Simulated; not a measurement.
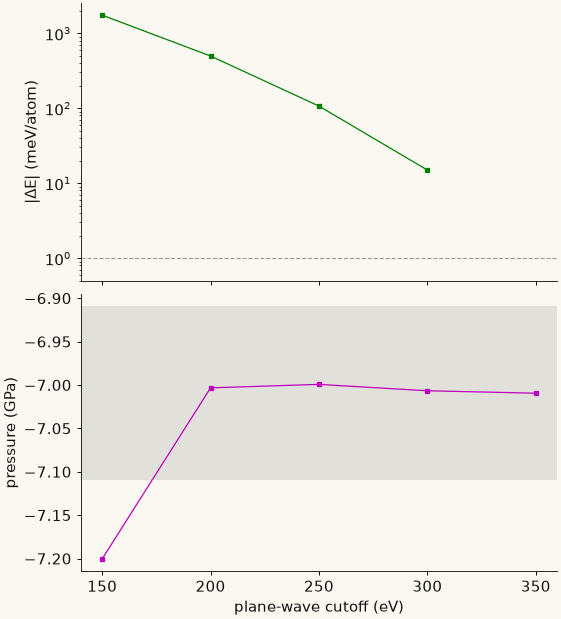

Scan of the plane-wave cutoff (density cutoff scaled with it).
System: HBr (Fm-3m, 2 atoms in the cell).
Method: DFT, PBE, PAW with the program's default frozen-core files, scalar-relativistic; 9×9×9 k-mesh, Fermi–Dirac smearing of 0.01 eV.
ΔE is the free energy less its value at the largest setting, 350 eV.
Dashed lines or grey bands mark the tolerance: 1 meV/atom and 0.1 GPa.
The pressure holds the program's Pulay correction for the finite basis; without it, low cutoffs would be much further off.

Question: What is enough for the free energy to 1 meV/atom?

Answer: The free energy at the last setting but one, 300 eV, is still more than 1 meV/atom from the largest setting's value, so the scan doesn't show it converged. It is off by 1700 meV/atom at 150 eV, 110 meV/atom at 250 eV and 15 meV/atom at 300 eV (always above it). The smaller bases give higher energies, which fall towards the limit as the basis grows.

Question: How does the pressure behave (tolerance 0.1 GPa)?

Answer: The pressure is within 0.1 GPa of the largest setting's value from 200 eV on. It is −7.20 GPa at 150 eV and −7.01 GPa at 350 eV.

Cost: 5 timed runs behind this (inputs of 2 atoms) took 1.4 to 2.1 s of wall time each (median 1.7 s), on one thread of Arm Neoverse V1. Launch command: `dft run input.yaml --threads 1 --pin off --max-ram 2048MiB --backend cpu --events-out ev --progress --plain --runs-dir out`. The hosts were shared, so the times are rough. The program was a development build.
